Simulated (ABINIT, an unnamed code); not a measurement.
## A GW chain in ABINIT: SrAlSiH (P3m1)

Aim: the G0W0 gap of SrAlSiH (P3m1) on LDA, step by step.

Program: ABINIT 10.8.3. Level of theory: LDA and many-body steps on it, plane waves. Results are calculated unless marked as measured.

### Step 1. Starting point

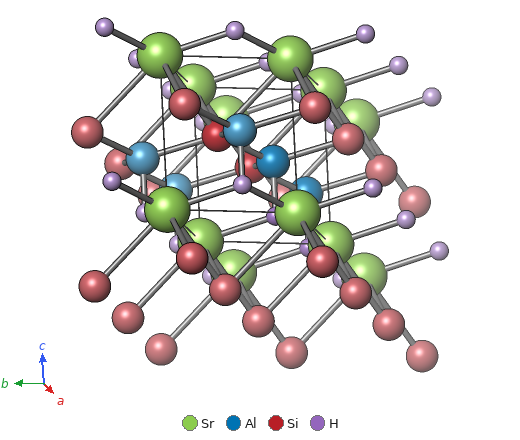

Start, viewed from a free direction; strontium green, aluminium blue, silicon red, hydrogen purple. 2×1×1 cells are drawn. Some periodic images of atoms are drawn too.

The cell and positions are those that the Materials Project relaxed with its own functionals (PBE, PBE+U or r2SCAN), kept fixed.

### Step 2. Ground state

This step: ABINIT 10.8.3; DFT, LDA, plane waves, norm-conserving pseudopotentials.

The ground-state density comes first.

Input file run.abi:

```
acell 3*1.0 Angstrom
rprim 
  4.229390707967 0.000000000008 0.000000000000
  -2.114695353990 3.662759795625 0.000000000000
  0.000000000000 0.000000000000 4.964784000000
ntypat 4
znucl 38 13 14 1
natom 4
typat 1 2 3 4
xred 
  0.000000000000 0.000000000000 0.000185000000
  0.666666666667 0.333333333333 0.460426000000
  0.333333333333 0.666666666667 0.554735000000
  0.666666666667 0.333333333333 0.107654000000
pp_dirpath "pseudos"
pseudos "Sr.upf, Al.upf, Si.upf, H.upf"
ecut 31
ngkpt 6 6 4
nshiftk 1
shiftk 0 0 0
kptopt 1
chksymbreak 0
nband 15
occopt 1
tolvrs 1e-10
nstep 60
prtwf 0
optforces 0
optstress 0
indata_prefix "in"
outdata_prefix "out"
tmpdata_prefix "tmp"
```

On the command line:

```console
OMP_NUM_THREADS=1 mpirun -n 4 abinit run.abi > log
```

Numbers of over 12 decimals in the logs are rounded to 6 here.

What it wrote:

```text
.Version 10.8.3 of ABINIT. v10.8.2 released Aug 2026.

 Symmetries : space group P3 m 1 (#156); Bravais hP (primitive hexag.)
================================================================================
 Values of the parameters that define the memory need of the present run
     intxc =       0    ionmov =       0      iscf =       7    lmnmax =       6
     lnmax =       6     mgfft =      48  mpssoang =       3    mqgrid =    3001
     natom =       4  nloc_mem =       1    nspden =       1   nspinor =       1
    nsppol =       1      nsym =       6    n1xccc =    2501    ntypat =       4
    occopt =       1   xclevel =       1
-    mband =          15        mffmem =           1         mkmem =           6
       mpw =        4317          nfft =       97200          nkpt =          24
================================================================================
  Rough estimation (10% accuracy) of disk space for files :
================================================================================

--------------------------------------------------------------------------------
------------- Echo of variables that govern the present computation ------------
--------------------------------------------------------------------------------
 -outvars: echo values of preprocessed input variables --------
            acell      1.8897261259E+00  1.8897261259E+00  1.8897261259E+00 Bohr

      chksymbreak           0
             ecut      3.10000000E+01 Hartree
-          fftalg         312

              ixc       -1012
              kpt      0.00000000E+00  0.00000000E+00  0.00000000E+00
                       1.66666667E-01  0.00000000E+00  0.00000000E+00
                       3.33333333E-01  0.00000000E+00  0.00000000E+00
                       5.00000000E-01  0.00000000E+00  0.00000000E+00
                       1.66666667E-01  1.66666667E-01  0.00000000E+00
                       3.33333333E-01  1.66666667E-01  0.00000000E+00
                       3.33333333E-01  3.33333333E-01  0.00000000E+00
                       0.00000000E+00  0.00000000E+00  2.50000000E-01
                       1.66666667E-01  0.00000000E+00  2.50000000E-01
   [... 13 further rows ...]
                       3.33333333E-01  1.66666667E-01  5.00000000E-01
                       3.33333333E-01  3.33333333E-01  5.00000000E-01
         kptrlatt        6    0    0      0    6    0      0    0    4
          kptrlen      3.75283281E+01
P           mkmem           6
            natom           4
            nband          15
            ngfft          45      45      48
             nkpt          24
            nstep          60
             nsym           6
           ntypat           4
              occ      2.000000  2.000000  2.000000  2.000000  2.000000  2.000000
                       2.000000  2.000000  2.000000  0.000000  0.000000  0.000000
[...]
optforces           0
        optstress           0
            prtwf           0
            rprim      4.2293907080E+00  8.0000000000E-12  0.0000000000E+00
[...]
spgroup         156

           tolvrs      1.00000000E-10

             xred      0.0000000000E+00  0.0000000000E+00  1.8500000000E-04
[...]
znucl       38.00000   13.00000   14.00000    1.00000

================================================================================

 chkinp: Checking input parameters for consistency.

================================================================================
== DATASET  1 ==================================================================
-   mpi_nproc: 4, omp_nthreads: 1 (-1 if OMP is not activated)

--- !DatasetInfo
iteration_state: {dtset: 1, }
dimensions: {natom: 4, nkpt: 24, mband: 15, nsppol: 1, nspinor: 1, nspden: 1, mpw: 4317, }
cutoff_energies: {ecut:  31.0, pawecutdg:  -1.0, }
electrons: {nelect:   1.80000000E+01, charge:   0.00000000E+00, occopt:   1.00000000E+00, tsmear:   1.00000000E-02, }

 Real(R)+Recip(G) space primitive vectors, cartesian coordinates (Bohr,Bohr^-1):
 R(1)=  7.9923901  0.0000000  0.0000000  G(1)=  0.1251190  0.0722375  0.0000000
 R(2)= -3.9961951  6.9216129  0.0000000  G(2)=  0.0000000  0.1444750  0.0000000
 R(3)=  0.0000000  0.0000000  9.3820820  G(3)=  0.0000000  0.0000000  0.1065861
 Unit cell volume ucvol=  5.1901894E+02 bohr^3
 Angles (23,13,12)=  9.00000000E+01  9.00000000E+01  1.20000000E+02 degrees

 getcut: wavevector=  0.0000  0.0000  0.0000  ngfft=  45  45  48
         ecut(hartree)=     31.000   => boxcut(ratio)=   2.04125

--- Pseudopotential description ------------------------------------------------
- Sr Generated using ONCVPSP code by D. R. Hamann
- 38.00000  10.00000  180309                  znucl, zion, pspdat
12 -1012 2 -1 1812                            pspcod,pspxc,lmax,lloc,mmax
     nproj     2     2     2
  pspatm : epsatm=   12.22067766
         --- l  ekb(1:nproj) -->
[...]
pspatm: atomic psp has been read  and splines computed

- Al Generated using ONCVPSP code by D. R. Hamann
- 13.00000   3.00000  180309                  znucl, zion, pspdat
12 -1012 2 -1 1854                            pspcod,pspxc,lmax,lloc,mmax
     nproj     2     2     2
  pspatm : epsatm=    0.57439143
         --- l  ekb(1:nproj) -->
[...]
pspatm: atomic psp has been read  and splines computed

- Si Generated using ONCVPSP code by D. R. Hamann
- 14.00000   4.00000  180309                  znucl, zion, pspdat
12 -1012 2 -1 1510                            pspcod,pspxc,lmax,lloc,mmax
     nproj     2     2     2
  pspatm : epsatm=    6.67003958
         --- l  ekb(1:nproj) -->
[...]
pspatm: atomic psp has been read  and splines computed

- H Generated using ONCVPSP code by D. R. Hamann
-  1.00000   1.00000  180309                  znucl, zion, pspdat
12 -1012 1 -1 1180                            pspcod,pspxc,lmax,lloc,mmax
     nproj     2     1     0
  pspatm : epsatm=    0.35439867
         --- l  ekb(1:nproj) -->
[...]
1   -0.275071
 pspatm: atomic psp has been read  and splines computed

   3.56751132E+02                                ecore*ucvol(ha*bohr**3)
--------------------------------------------------------------------------------

_setup2: Arith. and geom. avg. npw (full set) are    4278.243    4278.219

================================================================================

--- !BeginCycle
iteration_state: {dtset: 1, }
solver: {iscf: 7, nstep: 60, nline: 4, wfoptalg: 0, }
tolerances: {tolvrs: 1.00E-10, }

     iter   Etot(hartree)      deltaE(h)  residm     vres2
 ETOT  1  -41.511043899235    -4.151E+01 3.870E-02 1.218E+02
 ETOT  2  -41.540204363011    -2.916E-02 7.942E-03 2.698E+00
 ETOT  3  -41.540579433873    -3.751E-04 9.789E-03 7.772E-02
 ETOT  4  -41.540585570677    -6.137E-06 3.477E-03 4.775E-03
 ETOT  5  -41.540585919052    -3.484E-07 9.235E-04 1.789E-04
 ETOT  6  -41.540585933371    -1.432E-08 6.292E-04 1.216E-05
 ETOT  7  -41.540585934339    -9.672E-10 2.798E-04 5.918E-07
 ETOT  8  -41.540585934379    -4.032E-11 4.932E-04 1.360E-08
 ETOT  9  -41.540585934382    -2.657E-12 2.172E-04 6.518E-10
 ETOT 10  -41.540585934381     7.532E-13 3.344E-04 1.808E-11

 At SCF step   10       vres2   =  1.81E-11 < tolvrs=  1.00E-10 =>converged.

--- !ResultsGS
iteration_state: {dtset: 1, }
comment   : Summary of ground state results
lattice_vectors:
- [  7.9923901,   0.0000000,   0.0000000, ]
- [ -3.9961951,   6.9216129,   0.0000000, ]
- [  0.0000000,   0.0000000,   9.3820820, ]
lattice_lengths: [   7.99239,    7.99239,    9.38208, ]
lattice_angles: [ 90.000,  90.000, 120.000, ] # degrees, (23, 13, 12)
lattice_volume:   5.1901894E+02
convergence: {deltae:  7.532E-13, res2:  1.808E-11, residm:  3.344E-04, diffor:  0.000E+00, }
etotal    :  -4.15405859E+01
entropy   :   0.00000000E+00
fermie    :   2.05492941E-01
cartesian_stress_tensor: null
pressure_GPa: null
xred      :
- [  0.0000E+00,   0.0000E+00,   1.8500E-04, Sr]
- [  6.6667E-01,   3.3333E-01,   4.6043E-01, Al]
- [  3.3333E-01,   6.6667E-01,   5.5473E-01, Si]
- [  6.6667E-01,   3.3333E-01,   1.0765E-01,  H]
cartesian_forces: null
force_length_stats: {min: null, max: null, mean: null, }

 Integrated electronic density in atomic spheres:
 ------------------------------------------------
 Atom  Sphere_radius  Integrated_density
[...]
4        2.00000          1.36266238
================================================================================

 ----iterations are completed or convergence reached----

 Mean square residual over all n,k,spin=   27.541E-07; max=  33.436E-05
 reduced coordinates (array xred) for    4 atoms
       0.000000000000      0.000000000000      0.000185000000
       0.666666666667      0.333333333333      0.460426000000
       0.333333333333      0.666666666667      0.554735000000
       0.666666666667      0.333333333333      0.107654000000
 rms dE/dt=  0.0000E+00; max dE/dt=  0.0000E+00; dE/dt below (all hartree)
    1       0.000000000000      0.000000000000      0.000000000000
    2       0.000000000000      0.000000000000      0.000000000000
    3       0.000000000000      0.000000000000      0.000000000000
    4       0.000000000000      0.000000000000      0.000000000000

 cartesian coordinates (angstrom) at end:
    1      0.000000     0.000000     0.000918485
    2      2.114695     1.220920     2.285916
    3     -4.33e-12     2.441840     2.754139
    4      2.114695     1.220920     0.534479
 length scales=  1.889726125908  1.889726125908  1.889726125908 bohr
              =  1.000000000000  1.000000000000  1.000000000000 angstroms
 prteigrs : about to open file out_EIG
 Fermi (or HOMO) energy (hartree) =   0.20549   Average Vxc (hartree)=  -0.34752
 Eigenvalues (hartree) for nkpt=  24  k points:
 kpt#   1, nband= 15, wtk=  0.00694, kpt=  0.0000  0.0000  0.0000 (reduced coord)
  -1.08290   -0.42642   -0.42016   -0.42016   -0.13861    0.04448    0.15218    0.18095
   0.18095    0.25842    0.31265    0.31265    0.36086    0.36106    0.37375
 prteigrs : prtvol=0 or 1, do not print more k-points.

--- !EnergyTerms
iteration_state     : {dtset: 1, }
comment             : Components of total free energy in Hartree
kinetic             :  1.20637846063118E+01
hartree             :  6.33980455666963E+00
xc                  : -1.13333119017071E+01
Ewald energy        : -2.98041608114983E+01
psp_core            :  6.87356673991223E-01
local_psp           : -2.56716327037941E+01
non_local_psp       :  6.17757364564599E+00
total_energy        : -4.15405859343808E+01
total_energy_eV     : -1.13037692874480E+03
band_energy         : -4.07790809456101E+00

== END DATASET(S) ==============================================================
================================================================================

 -outvars: echo values of variables after computation  --------
           etotal     -4.1540585934E+01
            nband          15
             nkpt          24
          spgroup         156
 [... the other variables as echoed above ...]

 Calculation completed.
```

Run time: 15 s. Hardware: 4 MPI ranks of Arm Neoverse V2, shared host; peak memory 0.34 GiB.

Numbers from this step:

```
total energy               : -1130.3769 eV
gap                        : 0.5333 eV
k of the valence top       : 0, 0, 0.5
k of the conduction bottom : 0.5, 0, 0
least direct gap           : 1.231 eV
```

The gap is indirect, with the least direct gap 0.70 eV higher.

(Part 1 of 3 ends here.)

[Paths, hosts, dates, memory and timing lines, banners, echoed tables and standing remarks are left out of the program output.]

[Logs are printed without paths, hosts, clocks, repeated set-up lines and the standing remarks that a program may print on its own settings, such as how far it seeks lower states.]

[Runs of the session that timed out or met a known fault of the program may be left out.]

[Hosts, paths, dates, database ids (printed as entryN), source tags and the programs' standing remarks are cut or masked in the printed files.]

[G0W0 gaps are taken among the corrected bands and points alone; a level outside them can change the order at an edge.]

[Where the unnamed code stands beside ABINIT at settings called matched, ABINIT's density can come from a denser mesh and the files from another edition; pairs whose starting gaps differed by over 0.03 eV were left out, so agreement reads better than it is.]
